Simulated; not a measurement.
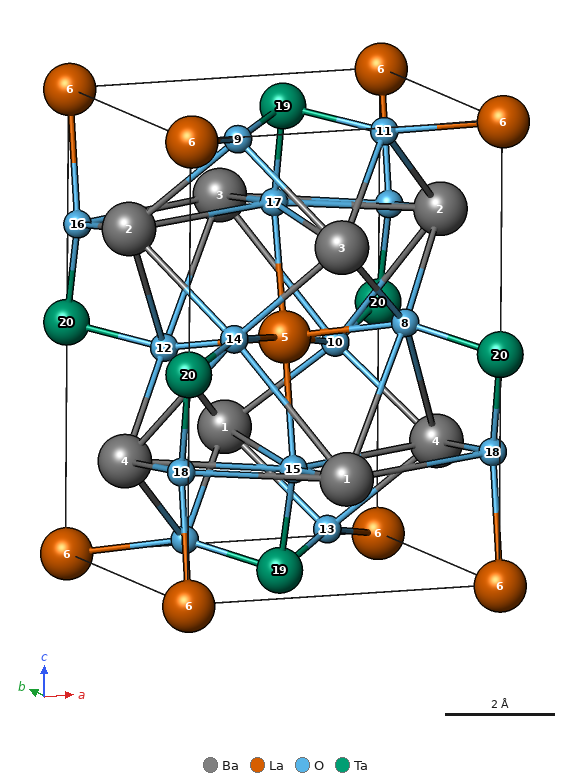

The input geometry (ball-and-stick view of the cell of the calculation, seen slightly off an axis; atoms are numbered from 1 in the order of the input). An atom can appear more than once, as a periodic image.

# Run report: Ba2LaTaO6, geometry relaxation (part 1 of 3)

System: Ba2LaTaO6 (P1, 20 atoms in the cell).
Method: DFT PBE+U, scalar-relativistic, plane waves, PAW, Ueff = 7 eV on O p, no spin polarisation.

The structure derives from a Materials Project entry. It belongs to a series of runs on one base structure; here: the perfect supercell shaken and relaxed. Figures and captions count atoms from 1; the log counts them from 0 in places.

**What the program printed**
```
Ba: projections on atomic orbitals take those of the free atom [Kr 4d10] 5s2 5p6 6s2, of charge +0.00 (hamiltonian.pseudopotentials.projection_atoms); the dataset's partial waves leave at most 9.7e-6 of an orbital's norm unspanned inside its sphere
La: projections on atomic orbitals take those of the free atom [Kr 4d10] 4f0 5s2 5p6 5d1 6s2, of charge +0.00 (hamiltonian.pseudopotentials.projection_atoms); the dataset's partial waves leave at most 1.9e-5 of an orbital's norm unspanned inside its sphere
O: projections on atomic orbitals take those of the free atom [He] 2s2 2p4, of charge +0.00 (hamiltonian.pseudopotentials.projection_atoms); the dataset's partial waves leave at most 1.9e-8 of an orbital's norm unspanned inside its sphere
Ta: projections on atomic orbitals take those of the free atom [Kr 4d10 4f14] 5s2 5p6 5d3 6s2, of charge +0.00 (hamiltonian.pseudopotentials.projection_atoms); the dataset's partial waves leave at most 6.0e-5 of an orbital's norm unspanned inside its sphere
Engine: dft, aarch64-unknown-linux-gnu
Pseudopotentials: kind: paw
Pseudopotential: Ba, paw, valence charge 10, recommended cutoff 420 eV (normal), Ba.paw
Pseudopotential: La, paw, valence charge 11, recommended cutoff 420 eV (normal), La.paw
Pseudopotential: O, paw, valence charge 6, recommended cutoff 420 eV (normal), O.paw
Pseudopotential: Ta, paw, valence charge 13, recommended cutoff 420 eV (normal), Ta.paw
Functional definition: PBE
  parameter kappa = 0.804
  parameter beta = 0.06672455060314922
  exchange = pbe_x(kappa = kappa, mu = beta*pi^2/3)
  correlation = pbe_c(beta = beta)
Crystal: 20 atoms, lattice volume = 329.774 Å³
Basis set: ecut = 420 eV, 6453 PW (Γ), exchange–correlation on 90×90×120 points (8 copies of the dense FFT grid, shifted against one another)
Bands: 100, of which v1, the nominal top of the filled ones, is band 80 counted from 1 (79 counted from 0)
Symmetry: 1 space group operations
Space group: P1 (ITA 1), of the structure as read, at distance tolerance 6.9e-5 Å
k-points: 8
Non-local potential: Ba, projectors of the file, l = 0: 3, l = 1: 2, l = 2: 2, l = 3: 2
Non-local potential: La, projectors of the file, l = 0: 3, l = 1: 2, l = 2: 2, l = 3: 3
Non-local potential: O, projectors of the file, l = 0: 2, l = 1: 2, l = 2: 1
Non-local potential: Ta, projectors of the file, l = 0: 3, l = 1: 2, l = 2: 2, l = 3: 1
PAW form: soft (Blöchl's): semilocal exchange-correlation on the pseudo side does not see the compensation charge
PAW one-centre angular grid: Ba, 194 points (default); XC on 64 Gauss nodes
PAW one-centre angular grid: La, 590 points (default); XC on 64 Gauss nodes
PAW one-centre angular grid: O, 110 points (default); XC on 64 Gauss nodes
PAW one-centre angular grid: Ta, 590 points (default); XC on 64 Gauss nodes
Initial density: superposition of atomic densities (chi_scale 0.1, normalization cell, long waves of neutral atoms under a Hubbard term (reshape's long-wave potential 0.04 eV rms, cloud 2.81 Å wide))
Initial wavefunctions: pseudopotential atomic-orbital guess
Functional: x = pbe(κ = 0.804, μ = 0.2195149727645171), c = pbe(β = 0.06672455060314922)
SCF iter   1: F=—  HF=-62967.388402 eV  |F-HF|=—  |Δ(HF+E_count)|=         —  Δρ=5.18e-2  dr2=1.80e1  ethr=3.10e-3  ⟨swp⟩=9.1  Hψ=3445  notcnv=0
preconditioner: auto → Resta (q_TF=auto, 2.418 Å⁻¹)  ε∞=5.5  [insulator: Δε(μ)=3.527 eV  Ē_g=11.024 eV  σ=0.020 eV  W_gap=1.00  n_scr=90 (ndim 8)  ℏωp=23.5 eV  f_vac=0.000  D(μ)=0.00/eV (n_scr^D=0)  ε∞_Penn≈5.5]
SCF iter   2: F=—  HF=-62971.419965 eV  |F-HF|=—  |Δ(HF+E_count)|=    4.03e0  Δρ=3.13e-2  dr2=4.95e0  ethr=3.10e-3  ⟨swp⟩=5.6  Hψ=1459  notcnv=0  defer=100
SCF iter   3: F=—  HF=-62973.894317 eV  |F-HF|=—  |Δ(HF+E_count)|=    2.47e0  Δρ=2.65e-2  dr2=1.48e0  ethr=3.09e-3  ⟨swp⟩=7.2  Hψ=1850  notcnv=0  defer=106
SCF iter   4: F=—  HF=-62973.577729 eV  |F-HF|=—  |Δ(HF+E_count)|=   3.17e-1  Δρ=5.04e-3  dr2=8.23e-2  ethr=9.22e-4  ⟨swp⟩=6.9  Hψ=1993  notcnv=0  defer=114
SCF iter   5: F=—  HF=-62973.621182 eV  |F-HF|=—  |Δ(HF+E_count)|=   4.35e-2  Δρ=1.45e-3  dr2=7.92e-3  ethr=5.15e-5  ⟨swp⟩=4.8  Hψ=1484  notcnv=0  defer=116
SCF iter   6: F=—  HF=-62973.629213 eV  |F-HF|=—  |Δ(HF+E_count)|=   8.03e-3  Δρ=5.81e-4  dr2=1.03e-3  ethr=4.95e-6  ⟨swp⟩=3.5  Hψ=1483  notcnv=0  defer=115
SCF iter   7: F=—  HF=-62973.629436 eV  |F-HF|=—  |Δ(HF+E_count)|=   2.23e-4  Δρ=2.97e-4  dr2=2.49e-4  ethr=6.44e-7  ⟨swp⟩=2.6  Hψ=1301  notcnv=0  defer=114
SCF iter   8: F=-62973.629500 eV  HF=-62973.629494 eV  |F-HF|=5.70e-6  |Δ(HF+E_count)|=   5.77e-5  Δρ=4.71e-5  dr2=8.89e-6  ethr=1.41e-8  ⟨swp⟩=14.8  Hψ=5573  notcnv=0
SCF 1 converged in 8 iterations: F = -62973.629500 eV  dr2 = 8.89e-6
  greatest PAW one-centre occupation: 0.999 electrons in one spin orbital (limit 2), on the Ta atom at site 18 (counted from 0), in its partial waves of l = 0
relax step   1: F+E_penalty+E_count = -62973.62949982 eV  Δ(F+E_penalty+E_count) = +0.000e0 eV  max|allowed force component| = 2.541e0 eV/Å  Δτ_max = 0.0000 Å  (8 SCF iters, dr2 threshold 2.25e-5 eV, accepted)
Initial density: handed on by an earlier stage of this run
Initial wavefunctions: those handed on with the density
iter 1 solved again at ethr=3.15e-4 eV; its pass at ethr=3.10e-3 eV (dr2=5.04e-1 eV) is discarded
SCF iter   1: F=—  HF=-62973.780877 eV  |F-HF|=—  |Δ(HF+E_count)|=         —  Δρ=1.14e-2  dr2=5.19e-1  ethr=3.15e-4  ⟨swp⟩=1.0  Hψ=3250  notcnv=0  defer=67
preconditioner: auto → Resta (q_TF=auto, 2.418 Å⁻¹)  ε∞=4.5  [insulator: Δε(μ)=4.694 eV  Ē_g=12.956 eV  σ=0.020 eV  W_gap=1.00  n_scr=90 (ndim 8)  ℏωp=24.2 eV  f_vac=0.005  D(μ)=0.00/eV (n_scr^D=0)  ε∞_Penn≈4.5]
SCF iter   2: F=—  HF=-62973.680745 eV  |F-HF|=—  |Δ(HF+E_count)|=   1.00e-1  Δρ=5.41e-3  dr2=1.19e-1  ethr=3.15e-4  ⟨swp⟩=2.5  Hψ=1122  notcnv=0  defer=67
SCF iter   3: F=—  HF=-62973.657111 eV  |F-HF|=—  |Δ(HF+E_count)|=   2.36e-2  Δρ=2.48e-3  dr2=2.37e-2  ethr=7.43e-5  ⟨swp⟩=3.1  Hψ=1252  notcnv=0  defer=111
SCF iter   4: F=—  HF=-62973.652437 eV  |F-HF|=—  |Δ(HF+E_count)|=   4.67e-3  Δρ=5.80e-4  dr2=1.48e-3  ethr=1.48e-5  ⟨swp⟩=2.0  Hψ=1308  notcnv=0  defer=114
SCF iter   5: F=—  HF=-62973.652540 eV  |F-HF|=—  |Δ(HF+E_count)|=   1.03e-4  Δρ=1.97e-4  dr2=1.12e-4  ethr=9.26e-7  ⟨swp⟩=2.2  Hψ=1462  notcnv=0  defer=112
SCF iter   6: F=—  HF=-62973.652556 eV  |F-HF|=—  |Δ(HF+E_count)|=   1.64e-5  Δρ=1.10e-4  dr2=3.37e-5  ethr=6.25e-8  ⟨swp⟩=11.6  Hψ=4703  notcnv=0
SCF iter   7: F=-62973.652559 eV  HF=-62973.652559 eV  |F-HF|=7.23e-7  |Δ(HF+E_count)|=   2.06e-6  Δρ=2.60e-5  dr2=2.28e-6  ethr=2.10e-8  ⟨swp⟩=6.0  Hψ=2698  notcnv=0
SCF 2 converged in 7 iterations: F = -62973.652559 eV  dr2 = 2.28e-6
relax step   2: F+E_penalty+E_count = -62973.65255925 eV  Δ(F+E_penalty+E_count) = -2.306e-2 eV  max|allowed force component| = 1.447e0 eV/Å  Δτ_max = 0.1949 Å  (7 SCF iters, dr2 threshold 1.00e-4 eV, accepted)
SCF iter   1: F=—  HF=-62974.061576 eV  |F-HF|=—  |Δ(HF+E_count)|=         —  Δρ=7.34e-3  dr2=2.52e-1  ethr=1.35e-3  ⟨swp⟩=4.0  Hψ=2010  notcnv=0  defer=41
preconditioner: auto → Resta (q_TF=auto, 2.418 Å⁻¹)  ε∞=4.5  [insulator: Δε(μ)=4.802 eV  Ē_g=12.998 eV  σ=0.020 eV  W_gap=1.00  n_scr=90 (ndim 8)  ℏωp=24.2 eV  f_vac=0.004  D(μ)=0.00/eV (n_scr^D=0)  ε∞_Penn≈4.5]
SCF iter   2: F=—  HF=-62974.011598 eV  |F-HF|=—  |Δ(HF+E_count)|=   5.00e-2  Δρ=3.47e-3  dr2=5.27e-2  ethr=1.58e-4  ⟨swp⟩=2.2  Hψ=1246  notcnv=0  defer=112
SCF iter   3: F=—  HF=-62973.999795 eV  |F-HF|=—  |Δ(HF+E_count)|=   1.18e-2  Δρ=1.43e-3  dr2=9.39e-3  ethr=3.29e-5  ⟨swp⟩=2.1  Hψ=1232  notcnv=0  defer=112
SCF iter   4: F=—  HF=-62973.997962 eV  |F-HF|=—  |Δ(HF+E_count)|=   1.83e-3  Δρ=4.04e-4  dr2=5.58e-4  ethr=5.87e-6  ⟨swp⟩=2.0  Hψ=1171  notcnv=0  defer=112
SCF iter   5: F=-62973.998023 eV  HF=-62973.998023 eV  |F-HF|=4.27e-7  |Δ(HF+E_count)|=   6.09e-5  Δρ=9.58e-5  dr2=3.05e-5  ethr=6.25e-8  ⟨swp⟩=11.5  Hψ=4671  notcnv=0
SCF 3 converged in 5 iterations: F = -62973.998023 eV  dr2 = 3.05e-5
relax step   3: F+E_penalty+E_count = -62973.99802326 eV  Δ(F+E_penalty+E_count) = -3.455e-1 eV  max|allowed force component| = 3.513e-2 eV/Å  Δτ_max = 0.1060 Å  (5 SCF iters, dr2 threshold 1.00e-4 eV, accepted)
iter 1 solved again at ethr=1.91e-8 eV; its pass at ethr=3.10e-3 eV (dr2=3.05e-5 eV) is discarded
SCF iter   1: F=—  HF=-62973.998023 eV  |F-HF|=—  |Δ(HF+E_count)|=         —  Δρ=9.58e-5  dr2=3.05e-5  ethr=1.91e-8  ⟨swp⟩=1.0  Hψ=1904  notcnv=0
preconditioner: auto → Resta (q_TF=auto, 2.418 Å⁻¹)  ε∞=4.5  [insulator: Δε(μ)=4.816 eV  Ē_g=12.979 eV  σ=0.020 eV  W_gap=1.00  n_scr=90 (ndim 8)  ℏωp=24.2 eV  f_vac=0.003  D(μ)=0.00/eV (n_scr^D=0)  ε∞_Penn≈4.5]
SCF iter   2: F=—  HF=-62973.998027 eV  |F-HF|=—  |Δ(HF+E_count)|=   4.41e-6  Δρ=4.49e-5  dr2=9.83e-6  ethr=1.91e-8  ⟨swp⟩=2.0  Hψ=1172  notcnv=0
SCF iter   3: F=—  HF=-62973.998032 eV  |F-HF|=—  |Δ(HF+E_count)|=   4.71e-6  Δρ=2.64e-5  dr2=3.34e-6  ethr=6.15e-9  ⟨swp⟩=2.4  Hψ=1048  notcnv=0
SCF iter   4: F=-62973.998034 eV  HF=-62973.998034 eV  |F-HF|=2.07e-8  |Δ(HF+E_count)|=   2.14e-6  Δρ=3.68e-6  dr2=4.88e-8  ethr=6.25e-11  ⟨swp⟩=5.9  Hψ=3834  notcnv=0
SCF 4 converged in 4 iterations: F = -62973.998034 eV  dr2 = 4.88e-8
relax step   4: F+E_penalty+E_count = -62973.99803412 eV  Δ(F+E_penalty+E_count) = -1.086e-5 eV  max|allowed force component| = 3.605e-2 eV/Å  Δτ_max = 0.0000 Å  (4 SCF iters, accepted)
SCF iter   1: F=—  HF=-62974.001587 eV  |F-HF|=—  |Δ(HF+E_count)|=         —  Δρ=2.57e-3  dr2=1.68e-2  ethr=3.57e-4  ⟨swp⟩=4.6  Hψ=1571  notcnv=0  defer=114
preconditioner: auto → Resta (q_TF=auto, 2.418 Å⁻¹)  ε∞=4.5  [insulator: Δε(μ)=4.822 eV  Ē_g=12.981 eV  σ=0.020 eV  W_gap=1.00  n_scr=90 (ndim 8)  ℏωp=24.2 eV  f_vac=0.003  D(μ)=0.00/eV (n_scr^D=0)  ε∞_Penn≈4.5]
SCF iter   2: F=—  HF=-62974.000983 eV  |F-HF|=—  |Δ(HF+E_count)|=   6.04e-4  Δρ=1.51e-3  dr2=6.75e-3  ethr=1.05e-5  ⟨swp⟩=1.1  Hψ=921  notcnv=0  defer=114
SCF iter   3: F=—  HF=-62974.000701 eV  |F-HF|=—  |Δ(HF+E_count)|=   2.83e-4  Δρ=2.44e-4  dr2=1.41e-4  ethr=4.22e-6  ⟨swp⟩=2.1  Hψ=1013  notcnv=0  defer=114
SCF iter   4: F=—  HF=-62974.000734 eV  |F-HF|=—  |Δ(HF+E_count)|=   3.31e-5  Δρ=1.13e-4  dr2=2.99e-5  ethr=8.81e-8  ⟨swp⟩=2.0  Hψ=1221  notcnv=0  defer=114
SCF iter   5: F=—  HF=-62974.000576 eV  |F-HF|=—  |Δ(HF+E_count)|=   1.58e-4  Δρ=3.71e-5  dr2=3.57e-6  ethr=1.87e-8  ⟨swp⟩=2.0  Hψ=1306  notcnv=0  defer=114
SCF iter   6: F=—  HF=-62974.000579 eV  |F-HF|=—  |Δ(HF+E_count)|=   3.60e-6  Δρ=1.06e-5  dr2=3.17e-7  ethr=2.23e-9  ⟨swp⟩=2.0  Hψ=1069  notcnv=0  defer=114
SCF iter   7: F=-62974.000580 eV  HF=-62974.000580 eV  |F-HF|=2.45e-9  |Δ(HF+E_count)|=   3.13e-7  Δρ=2.67e-6  dr2=2.20e-8  ethr=6.25e-11  ⟨swp⟩=11.9  Hψ=3884  notcnv=0
SCF 5 converged in 7 iterations: F = -62974.000580 eV  dr2 = 2.20e-8
relax step   5: F+E_penalty+E_count = -62974.00057967 eV  Δ(F+E_penalty+E_count) = -2.546e-3 eV  max|allowed force component| = 2.641e-2 eV/Å  Δτ_max = 0.0412 Å  (7 SCF iters, accepted)
SCF iter   1: F=—  HF=-62974.001328 eV  |F-HF|=—  |Δ(HF+E_count)|=         —  Δρ=2.71e-4  dr2=3.23e-4  ethr=9.67e-7  ⟨swp⟩=2.1  Hψ=1553  notcnv=0  defer=111
preconditioner: auto → Resta (q_TF=auto, 2.418 Å⁻¹)  ε∞=4.5  [insulator: Δε(μ)=4.823 eV  Ē_g=12.981 eV  σ=0.020 eV  W_gap=1.00  n_scr=90 (ndim 8)  ℏωp=24.2 eV  f_vac=0.003  D(μ)=0.00/eV (n_scr^D=0)  ε∞_Penn≈4.5]
SCF iter   2: F=—  HF=-62974.001270 eV  |F-HF|=—  |Δ(HF+E_count)|=   5.76e-5  Δρ=1.41e-4  dr2=8.80e-5  ethr=2.02e-7  ⟨swp⟩=2.1  Hψ=1266  notcnv=0  defer=111
SCF iter   3: F=—  HF=-62974.001082 eV  |F-HF|=—  |Δ(HF+E_count)|=   1.88e-4  Δρ=6.94e-5  dr2=1.66e-5  ethr=5.50e-8  ⟨swp⟩=2.1  Hψ=1070  notcnv=0  defer=111
SCF iter   4: F=—  HF=-62974.001079 eV  |F-HF|=—  |Δ(HF+E_count)|=   2.97e-6  Δρ=1.63e-5  dr2=8.87e-7  ethr=1.04e-8  ⟨swp⟩=2.0  Hψ=1151  notcnv=0  defer=111
SCF iter   5: F=-62974.001080 eV  HF=-62974.001080 eV  |F-HF|=2.62e-8  |Δ(HF+E_count)|=   2.93e-7  Δρ=3.41e-6  dr2=3.82e-8  ethr=6.25e-11  ⟨swp⟩=9.2  Hψ=4200  notcnv=0
SCF 6 converged in 5 iterations: F = -62974.001080 eV  dr2 = 3.82e-8
relax step   6: F+E_penalty+E_count = -62974.00107979 eV  Δ(F+E_penalty+E_count) = -5.001e-4 eV  max|allowed force component| = 2.468e-2 eV/Å  Δτ_max = 0.0050 Å  (5 SCF iters, accepted)
SCF iter   1: F=—  HF=-62974.001817 eV  |F-HF|=—  |Δ(HF+E_count)|=         —  Δρ=2.83e-4  dr2=3.06e-4  ethr=2.68e-6  ⟨swp⟩=2.1  Hψ=1509  notcnv=0  defer=111
preconditioner: auto → Resta (q_TF=auto, 2.418 Å⁻¹)  ε∞=4.5  [insulator: Δε(μ)=4.821 eV  Ē_g=12.977 eV  σ=0.020 eV  W_gap=1.00  n_scr=90 (ndim 8)  ℏωp=24.2 eV  f_vac=0.004  D(μ)=0.00/eV (n_scr^D=0)  ε∞_Penn≈4.5]
SCF iter   2: F=—  HF=-62974.001779 eV  |F-HF|=—  |Δ(HF+E_count)|=   3.77e-5  Δρ=1.62e-4  dr2=1.13e-4  ethr=1.91e-7  ⟨swp⟩=1.0  Hψ=920  notcnv=0  defer=111
SCF iter   3: F=—  HF=-62974.001756 eV  |F-HF|=—  |Δ(HF+E_count)|=   2.32e-5  Δρ=5.81e-5  dr2=9.46e-6  ethr=7.05e-8  ⟨swp⟩=2.0  Hψ=1070  notcnv=0  defer=111
SCF iter   4: F=—  HF=-62974.001581 eV  |F-HF|=—  |Δ(HF+E_count)|=   1.75e-4  Δρ=1.79e-5  dr2=8.89e-7  ethr=5.91e-9  ⟨swp⟩=2.0  Hψ=1218  notcnv=0  defer=111
SCF iter   5: F=-62974.001581 eV  HF=-62974.001581 eV  |F-HF|=4.90e-8  |Δ(HF+E_count)|=   4.85e-7  Δρ=4.45e-6  dr2=6.20e-8  ethr=6.25e-11  ⟨swp⟩=9.2  Hψ=4236  notcnv=0
SCF 7 converged in 5 iterations: F = -62974.001581 eV  dr2 = 6.20e-8
relax step   7: F+E_penalty+E_count = -62974.00158123 eV  Δ(F+E_penalty+E_count) = -5.014e-4 eV  max|allowed force component| = 1.723e-2 eV/Å  Δτ_max = 0.0050 Å  (5 SCF iters, accepted)
SCF iter   1: F=—  HF=-62974.003379 eV  |F-HF|=—  |Δ(HF+E_count)|=         —  Δρ=8.91e-4  dr2=2.79e-3  ethr=1.94e-5  ⟨swp⟩=3.5  Hψ=1590  notcnv=0  defer=114
preconditioner: auto → Resta (q_TF=auto, 2.418 Å⁻¹)  ε∞=4.5  [insulator: Δε(μ)=4.816 eV  Ē_g=12.969 eV  σ=0.020 eV  W_gap=1.00  n_scr=90 (ndim 8)  ℏωp=24.2 eV  f_vac=0.004  D(μ)=0.00/eV (n_scr^D=0)  ε∞_Penn≈4.5]
SCF iter   2: F=—  HF=-62974.003021 eV  |F-HF|=—  |Δ(HF+E_count)|=   3.58e-4  Δρ=5.18e-4  dr2=1.08e-3  ethr=1.75e-6  ⟨swp⟩=1.0  Hψ=920  notcnv=0  defer=114
SCF iter   3: F=—  HF=-62974.002819 eV  |F-HF|=—  |Δ(HF+E_count)|=   2.02e-4  Δρ=1.07e-4  dr2=3.09e-5  ethr=6.76e-7  ⟨swp⟩=2.0  Hψ=1063  notcnv=0  defer=114
SCF iter   4: F=—  HF=-62974.002653 eV  |F-HF|=—  |Δ(HF+E_count)|=   1.66e-4  Δρ=5.30e-5  dr2=7.40e-6  ethr=1.93e-8  ⟨swp⟩=2.0  Hψ=1296  notcnv=0  defer=114
SCF iter   5: F=—  HF=-62974.002655 eV  |F-HF|=—  |Δ(HF+E_count)|=   2.32e-6  Δρ=1.50e-5  dr2=6.68e-7  ethr=4.63e-9  ⟨swp⟩=2.0  Hψ=1195  notcnv=0  defer=114
SCF iter   6: F=-62974.002656 eV  HF=-62974.002656 eV  |F-HF|=5.64e-8  |Δ(HF+E_count)|=   6.13e-7  Δρ=4.57e-6  dr2=6.28e-8  ethr=6.25e-11  ⟨swp⟩=10.8  Hψ=3889  notcnv=0
SCF 8 converged in 6 iterations: F = -62974.002656 eV  dr2 = 6.28e-8
relax step   8: F+E_penalty+E_count = -62974.00265567 eV  Δ(F+E_penalty+E_count) = -1.074e-3 eV  max|allowed force component| = 2.752e-2 eV/Å  Δτ_max = 0.0148 Å  (6 SCF iters, accepted)
SCF iter   1: F=—  HF=-62974.004485 eV  |F-HF|=—  |Δ(HF+E_count)|=         —  Δρ=1.03e-3  dr2=3.38e-3  ethr=2.32e-5  ⟨swp⟩=3.9  Hψ=1598  notcnv=0  defer=114
preconditioner: auto → Resta (q_TF=auto, 2.418 Å⁻¹)  ε∞=4.5  [insulator: Δε(μ)=4.812 eV  Ē_g=12.956 eV  σ=0.020 eV  W_gap=1.00  n_scr=90 (ndim 8)  ℏωp=24.2 eV  f_vac=0.004  D(μ)=0.00/eV (n_scr^D=0)  ε∞_Penn≈4.5]
SCF iter   2: F=—  HF=-62974.004144 eV  |F-HF|=—  |Δ(HF+E_count)|=   3.41e-4  Δρ=6.01e-4  dr2=1.32e-3  ethr=2.11e-6  ⟨swp⟩=1.0  Hψ=920  notcnv=0  defer=114
SCF iter   3: F=—  HF=-62974.003950 eV  |F-HF|=—  |Δ(HF+E_count)|=   1.93e-4  Δρ=1.31e-4  dr2=4.53e-5  ethr=8.27e-7  ⟨swp⟩=2.4  Hψ=1052  notcnv=0  defer=114
SCF iter   4: F=—  HF=-62974.003776 eV  |F-HF|=—  |Δ(HF+E_count)|=   1.75e-4  Δρ=5.64e-5  dr2=8.20e-6  ethr=2.83e-8  ⟨swp⟩=2.0  Hψ=1274  notcnv=0  defer=114
SCF iter   5: F=—  HF=-62974.003780 eV  |F-HF|=—  |Δ(HF+E_count)|=   4.21e-6  Δρ=1.66e-5  dr2=7.91e-7  ethr=5.13e-9  ⟨swp⟩=2.0  Hψ=1160  notcnv=0  defer=114
SCF iter   6: F=-62974.003781 eV  HF=-62974.003781 eV  |F-HF|=5.85e-8  |Δ(HF+E_count)|=   8.09e-7  Δρ=4.77e-6  dr2=6.40e-8  ethr=6.25e-11  ⟨swp⟩=11.1  Hψ=3906  notcnv=0
SCF 9 converged in 6 iterations: F = -62974.003781 eV  dr2 = 6.40e-8
  greatest PAW one-centre occupation: 0.999 electrons in one spin orbital (limit 2), on the Ta atom at site 19 (counted from 0), in its partial waves of l = 0
relax step   9: F+E_penalty+E_count = -62974.00378060 eV  Δ(F+E_penalty+E_count) = -1.125e-3 eV  max|allowed force component| = 4.115e-2 eV/Å  Δτ_max = 0.0168 Å  (6 SCF iters, accepted)
SCF iter   1: F=—  HF=-62974.014041 eV  |F-HF|=—  |Δ(HF+E_count)|=         —  Δρ=4.00e-3  dr2=4.91e-2  ethr=3.15e-4  ⟨swp⟩=5.0  Hψ=1755  notcnv=0  defer=114
preconditioner: auto → Resta (q_TF=auto, 2.418 Å⁻¹)  ε∞=4.5  [insulator: Δε(μ)=4.803 eV  Ē_g=12.937 eV  σ=0.020 eV  W_gap=1.00  n_scr=90 (ndim 8)  ℏωp=24.2 eV  f_vac=0.004  D(μ)=0.00/eV (n_scr^D=0)  ε∞_Penn≈4.5]
SCF iter   2: F=—  HF=-62974.008734 eV  |F-HF|=—  |Δ(HF+E_count)|=   5.31e-3  Δρ=2.33e-3  dr2=1.92e-2  ethr=3.07e-5  ⟨swp⟩=2.0  Hψ=952  notcnv=0  defer=114
SCF iter   3: F=—  HF=-62974.006235 eV  |F-HF|=—  |Δ(HF+E_count)|=   2.50e-3  Δρ=5.80e-4  dr2=8.87e-4  ethr=1.20e-5  ⟨swp⟩=2.0  Hψ=1116  notcnv=0  defer=114
SCF iter   4: F=—  HF=-62974.006040 eV  |F-HF|=—  |Δ(HF+E_count)|=   1.95e-4  Δρ=2.11e-4  dr2=1.16e-4  ethr=5.55e-7  ⟨swp⟩=2.0  Hψ=1237  notcnv=0  defer=114
SCF iter   5: F=—  HF=-62974.006119 eV  |F-HF|=—  |Δ(HF+E_count)|=   7.93e-5  Δρ=6.02e-5  dr2=1.05e-5  ethr=7.26e-8  ⟨swp⟩=2.0  Hψ=1230  notcnv=0  defer=114
SCF iter   6: F=-62974.006131 eV  HF=-62974.006130 eV  |F-HF|=7.73e-7  |Δ(HF+E_count)|=   1.07e-5  Δρ=1.80e-5  dr2=9.37e-7  ethr=1.06e-9  ⟨swp⟩=12.8  Hψ=4104  notcnv=0
SCF 10 converged in 6 iterations: F = -62974.006131 eV  dr2 = 9.37e-7
```

Run time: the PBE+U relaxation behind this (20 atoms in its input) took 57 s (wall time) on 8 threads of Arm Neoverse N1, with a peak memory of 1.7 GiB. The command was `dft run input.yaml --threads 8 --pin off --max-ram 14336MiB --backend cpu --events-out ev --progress --plain --runs-dir out`. The host was shared with other jobs. The program was a development build.
